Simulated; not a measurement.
# CH5F3Si2: a spread of methods and bases, part 2 of 2

Gaussian basis; the settings change from run to run.

**7. PBE/cc-pVTZ-DK**

Options: coordinates scaled by 0.92, D4 dispersion.

The input, in.yaml:

```yaml
crystal:
  periodic: [false, false, false]
  atoms:
    - {symbol: F, position_ang: [-0.321943, 1.883387, -1.869413]}
    - {symbol: Si, position_ang: [0.136093, 1.337208, -0.579151]}
    - {symbol: C, position_ang: [-0.338068, -0.307415, -0.496798]}
    - {symbol: Si, position_ang: [0.073745, -1.168977, 0.901803]}
    - {symbol: F, position_ang: [1.524825, -1.145624, 1.081387]}
    - {symbol: F, position_ang: [-0.513044, -0.514275, 2.070311]}
    - {symbol: H, position_ang: [1.492418, 1.458950, -0.538061]}
    - {symbol: H, position_ang: [-0.451852, 2.067154, 0.409624]}
    - {symbol: H, position_ang: [-1.340723, -0.352451, -0.601507]}
    - {symbol: H, position_ang: [0.063974, -0.791583, -1.285625]}
    - {symbol: H, position_ang: [-0.325425, -2.466385, 0.907428]}
basis:
  gaussian: {orbitals: cc-pVTZ-DK}
hamiltonian: {xc: {name: PBE}, dispersion: d4}
output: {forces: true}
```

The run is started by

```console
> dft run in.yaml --threads 4 --pin off --events-out ev --progress --plain --max-ram 10444MiB
```

What it wrote, shortened:

```text
Functional definition: PBE
  name "PBE"
  cite "Perdew, Burke & Ernzerhof, Phys. Rev. Lett. 77, 3865 (1996) doi:10.1103/PhysRevLett.77.3865"
  parent pbe
[...]
1441 factors; their error is unknown
[...]
mean field -25054.19006686 eV, -920.7245026172 hartree, gradient 3.8e-5 eV, S^2 0.000000; 0 other end points of the search recorded, 0 dependent functions left out
[...]
reference -25054.19010681 eV, -920.7245040853 hartree; 33, 33 occupied and 225, 225 virtual orbitals, 1441 factors
Total energy: -25054.44906242 eV, -920.7340205284 hartree
Relativity: scalar
Atom 0 at    -0.321943     1.883387    -1.869413 Å, force    -2.314672     2.973329    -6.656661 eV/Å
Atom 1 at     0.136093     1.337208    -0.579151 Å, force     1.556590    -0.583823     3.568816 eV/Å
Atom 2 at    -0.338068    -0.307415    -0.496798 Å, force    -0.033940     0.099263    -0.132471 eV/Å
Atom 3 at     0.073745    -1.168977     0.901803 Å, force    -2.436423    -2.840773    -3.207757 eV/Å
Atom 4 at     1.524825    -1.145624     1.081387 Å, force     8.004725    -0.020550     0.921432 eV/Å
Atom 5 at    -0.513044    -0.514275     2.070311 Å, force    -3.357220     3.500261     6.435350 eV/Å
Atom 6 at     1.492418     1.458950    -0.538061 Å, force     3.147190     0.290538     0.215699 eV/Å
Atom 7 at    -0.451852     2.067154     0.409624 Å, force    -1.272537     1.672671     2.369958 eV/Å
Atom 8 at    -1.340723    -0.352451    -0.601507 Å, force    -3.808908    -0.156232    -0.447168 eV/Å
Atom 9 at     0.063974    -0.791583    -1.285625 Å, force     1.498629    -1.815027    -3.032231 eV/Å
Atom 10 at    -0.325425    -2.466385     0.907428 Å, force    -0.983434    -3.119657    -0.034965 eV/Å
Dipole moment:    -0.133726    -0.180037    -0.159837 e Å
```

Run time: 2.6 s. Hardware: 4 threads of Intel Xeon at 2.60GHz, shared host.

Largest force 8.058 eV/Å, dipole 1.32 D.

**8. CAM-B3LYP/pcseg-2**

Set apart from the defaults: D3(BJ) dispersion, high accuracy.

The input, in.yaml:

```yaml
crystal:
  periodic: [false, false, false]
  atoms:
    - {symbol: F, position_ang: [-0.349939, 2.047160, -2.031970]}
    - {symbol: Si, position_ang: [0.147928, 1.453487, -0.629512]}
    - {symbol: C, position_ang: [-0.367466, -0.334147, -0.539998]}
    - {symbol: Si, position_ang: [0.080158, -1.270627, 0.980221]}
    - {symbol: F, position_ang: [1.657419, -1.245243, 1.175421]}
    - {symbol: F, position_ang: [-0.557656, -0.558994, 2.250338]}
    - {symbol: H, position_ang: [1.622194, 1.585816, -0.584848]}
    - {symbol: H, position_ang: [-0.491144, 2.246907, 0.445244]}
    - {symbol: H, position_ang: [-1.457307, -0.383099, -0.653812]}
    - {symbol: H, position_ang: [0.069536, -0.860416, -1.397419]}
    - {symbol: H, position_ang: [-0.353723, -2.680853, 0.986335]}
basis:
  gaussian: {orbitals: pcseg-2}
hamiltonian: {xc: {name: CAM-B3LYP}, dispersion: d3bj}
accuracy: high
```

Same command.

What it wrote, shortened:

```text
Functional definition: CAM-B3LYP
  name "CAM-B3LYP"
  cite "Yanai, Tew & Handy, Chem. Phys. Lett. 393, 51 (2004) doi:10.1016/j.cplett.2004.06.011"
  cite "Iikura, Tsuneda, Yanai & Hirao, J. Chem. Phys. 115, 3540 (2001) doi:10.1063/1.1383587"
  cite "Becke, Phys. Rev. A 38, 3098 (1988) doi:10.1103/PhysRevA.38.3098"
  cite "Lee, Yang & Parr, Phys. Rev. B 37, 785 (1988) doi:10.1103/PhysRevB.37.785"
  cite "Vosko, Wilk & Nusair, Can. J. Phys. 58, 1200 (1980) doi:10.1139/p80-159"
[...]
  # Exact exchange under (alpha + beta erf(omega r))/r, Becke's under what is left of 1/r.
[...]
4707 factors; integrals over basis functions are off by at most 2.6e-8 eV
636 factors; integrals over basis functions are off by at most 2.7e-9 eV
[...]
mean field -25033.46095104 eV, -919.9627216616 hartree, gradient 4.4e-8 eV, S^2 0.000000; 0 other end points of the search recorded, 0 dependent functions left out
reference -25033.46097468 eV, -919.9627225301 hartree; 33, 33 occupied and 225, 225 virtual orbitals, 4707 factors
Total energy: -25033.66605150 eV, -919.9702589644 hartree
```

Run time: 14 s. Hardware: 4 threads of Intel Xeon at 2.60GHz, shared host; peak memory 2.3 GiB.

**9. revPBE0/def2-TZVPD**

This run has coordinates scaled by 0.92, a grid of angular degree 23, D4 dispersion.

The input, in.yaml:

```yaml
crystal:
  periodic: [false, false, false]
  atoms:
    - {symbol: F, position_ang: [-0.321943, 1.883387, -1.869413]}
    - {symbol: Si, position_ang: [0.136093, 1.337208, -0.579151]}
    - {symbol: C, position_ang: [-0.338068, -0.307415, -0.496798]}
    - {symbol: Si, position_ang: [0.073745, -1.168977, 0.901803]}
    - {symbol: F, position_ang: [1.524825, -1.145624, 1.081387]}
    - {symbol: F, position_ang: [-0.513044, -0.514275, 2.070311]}
    - {symbol: H, position_ang: [1.492418, 1.458950, -0.538061]}
    - {symbol: H, position_ang: [-0.451852, 2.067154, 0.409624]}
    - {symbol: H, position_ang: [-1.340723, -0.352451, -0.601507]}
    - {symbol: H, position_ang: [0.063974, -0.791583, -1.285625]}
    - {symbol: H, position_ang: [-0.325425, -2.466385, 0.907428]}
basis:
  gaussian: {orbitals: def2-TZVPD, final_grid: {core_spheres: 8, valence_spheres: 7, degree: 23}}
hamiltonian: {xc: {name: revPBE0}, dispersion: d4}
```

Launched as before.

What it wrote:

```text
Functional definition: revPBE0
  name "revPBE0"
  cite "Zhang & Yang, Phys. Rev. Lett. 80, 890 (1998) doi:10.1103/PhysRevLett.80.890"
  cite "Adamo & Barone, J. Chem. Phys. 110, 6158 (1999) doi:10.1063/1.478522"
  cite "Perdew, Burke & Ernzerhof, Phys. Rev. Lett. 77, 3865 (1996) doi:10.1103/PhysRevLett.77.3865"
  parameter a = 0.25
  parameter kappa = 1.245
  parameter beta = 0.06672455060314922
  exchange = (1 - a)*pbe_x(kappa = kappa, mu = beta*pi^2/3) + a*exact_x
  correlation = pbe_c(beta = beta)
1612 factors; their error is unknown
mean field evaluation 1: about -25016.1382 eV, gradient 7.2e1 eV
mean field evaluation 2: about -25014.0918 eV, gradient 7.8e1 eV
mean field evaluation 4: about -25024.6459 eV, gradient 3.4e0 eV
mean field evaluation 8: about -25024.7049 eV, gradient 5.0e-2 eV
mean field -25024.70490327 eV, -919.6409428408 hartree, gradient 4.1e-5 eV, S^2 0.000000; 0 other end points of the search recorded, 0 dependent functions left out
reference -25024.70496093 eV, -919.6409449599 hartree; 33, 33 occupied and 255, 255 virtual orbitals, 1612 factors
Total energy: -25025.31657430 eV, -919.6634213368 hartree
```

Run time: 2.6 s. Hardware: 4 threads of Intel Xeon at 2.60GHz, shared host; peak memory 0.73 GiB.

**10. r2SCAN0/aug-cc-pVDZ**

This run has multiplicity 3, restricted open-shell orbitals, relativity set to scalar.

The input, in.yaml:

```yaml
crystal:
  periodic: [false, false, false]
  atoms:
    - {symbol: F, position_ang: [-0.349939, 2.047160, -2.031970]}
    - {symbol: Si, position_ang: [0.147928, 1.453487, -0.629512]}
    - {symbol: C, position_ang: [-0.367466, -0.334147, -0.539998]}
    - {symbol: Si, position_ang: [0.080158, -1.270627, 0.980221]}
    - {symbol: F, position_ang: [1.657419, -1.245243, 1.175421]}
    - {symbol: F, position_ang: [-0.557656, -0.558994, 2.250338]}
    - {symbol: H, position_ang: [1.622194, 1.585816, -0.584848]}
    - {symbol: H, position_ang: [-0.491144, 2.246907, 0.445244]}
    - {symbol: H, position_ang: [-1.457307, -0.383099, -0.653812]}
    - {symbol: H, position_ang: [0.069536, -0.860416, -1.397419]}
    - {symbol: H, position_ang: [-0.353723, -2.680853, 0.986335]}
basis:
  gaussian: {orbitals: aug-cc-pVDZ}
magnetization: {spin_polarized: false, initial_magnetization: 2}
hamiltonian: {xc: {name: r2SCAN0}, pseudopotentials: {relativity: scalar}}
output: {forces: true}
```

The command is unchanged.

What it wrote, shortened:

```text
Functional definition: r2SCAN0
  name "r2SCAN0"
  cite "Bursch, Neugebauer, Ehlert & Grimme, J. Chem. Phys. 156, 134105 (2022) doi:10.1063/5.0086040"
  cite "Furness, Kaplan, Ning, Perdew & Sun, J. Phys. Chem. Lett. 11, 8208 (2020) doi:10.1021/acs.jpclett.0c02405"
  cite "Furness, Kaplan, Ning, Perdew & Sun, J. Phys. Chem. Lett. 11, 9248 (2020) doi:10.1021/acs.jpclett.0c03077"
  parent r2scan
[...]
1842 factors; integrals over basis functions are off by at most 1.2e-3 eV
[...]
mean field -25052.60493169 eV, -920.6662499740 hartree, gradient 9.0e-6 eV, S^2 2.000000; 10 other end points of the search recorded, 0 dependent functions left out
[...]
reference -25052.60497388 eV, -920.6662515246 hartree; 34, 32 occupied and 157, 159 virtual orbitals, 1842 factors
Total energy: -25052.60497388 eV, -920.6662515246 hartree
Relativity: scalar
[...]
Atom 1 at     0.147928     1.453487    -0.629512 Å, force     2.098227     2.259852     2.857829 eV/Å
Atom 2 at    -0.367466    -0.334147    -0.539998 Å, force    -1.496546    -3.014379    -1.138118 eV/Å
Atom 3 at     0.080158    -1.270627     0.980221 Å, force     0.917419     1.270115     1.069557 eV/Å
Atom 4 at     1.657419    -1.245243     1.175421 Å, force     0.883328    -0.425574    -0.067888 eV/Å
Atom 5 at    -0.557656    -0.558994     2.250338 Å, force    -0.690971     0.065653     0.695943 eV/Å
Atom 6 at     1.622194     1.585816    -0.584848 Å, force     0.291630    -0.546975    -0.406286 eV/Å
Atom 7 at    -0.491144     2.246907     0.445244 Å, force    -0.698615    -0.237092     0.075364 eV/Å
Atom 8 at    -1.457307    -0.383099    -0.653812 Å, force    -0.115370     0.221817    -0.392449 eV/Å
Atom 9 at     0.069536    -0.860416    -1.397419 Å, force    -0.124910     0.225095    -0.388830 eV/Å
Atom 10 at    -0.353723    -2.680853     0.986335 Å, force    -0.238015    -0.458410    -0.198479 eV/Å
Dipole moment:    -0.347706    -0.714178    -0.257505 e Å
```

Wall time 59 s (4 threads of Intel Xeon at 2.60GHz, shared host); peak memory 0.95 GiB.

Largest force 4.204 eV/Å, dipole 4.01 D.

**11. All runs side by side**

```csv
level,charge,multiplicity,geometry,functions,energy (eV),time
wB97X/def2-SVPD,0,1,relaxed,177,-25016.078,22 s
B2PLYP/def2-TZVP,0,1,"relaxed, point charge",228,-25023.354,10 s
wB97X/STO-3G,0,1,shaken,43,-24703.305,5.5 s
B97M-V/def2-mTZVP,0,1,relaxed,135,-25027.066,4.4 s
BHLYP/cc-pVTZ,1,2,relaxed,258,-25019.653,12 s
PBE/cc-pVTZ-DK,0,1,scaled,258,-25054.449,2.6 s
CAM-B3LYP/pcseg-2,0,1,relaxed,258,-25033.666,14 s
revPBE0/def2-TZVPD,0,1,scaled,288,-25025.317,2.6 s
r2SCAN0/aug-cc-pVDZ,0,3,relaxed,191,-25052.605,59 s
```

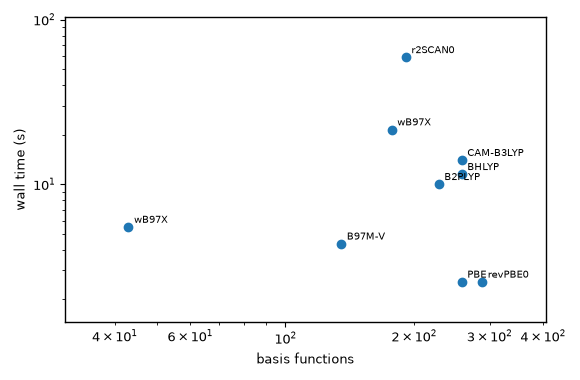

Wall time against the number of basis functions (shared host).

**12. What came out**

This closing draws on all 2 parts.

| quantity | value |
| --- | --- |
| runs | 9 |
| quickest | PBE/cc-pVTZ-DK, 2.6 s |
| slowest | r2SCAN0/aug-cc-pVDZ, 59 s |
| spread of total energies, same state and geometry | 17.6 eV |
| dipole, same state and geometry | 1.65 to 1.68 D |

In words: r2SCAN0/aug-cc-pVDZ took 23 times as long as PBE/cc-pVTZ-DK. The jobs differ in tasks and options as well as level. Total energies at one charge and spin differ by 18 eV between levels, so only differences within one level mean anything. At the PBE0-D4/def2-TZVP geometry and in the same state, runs without warnings or point charges leave forces up to 1.70 eV/Å (wB97X/def2-SVPD), against 28.2 eV/Å where the atoms were moved.
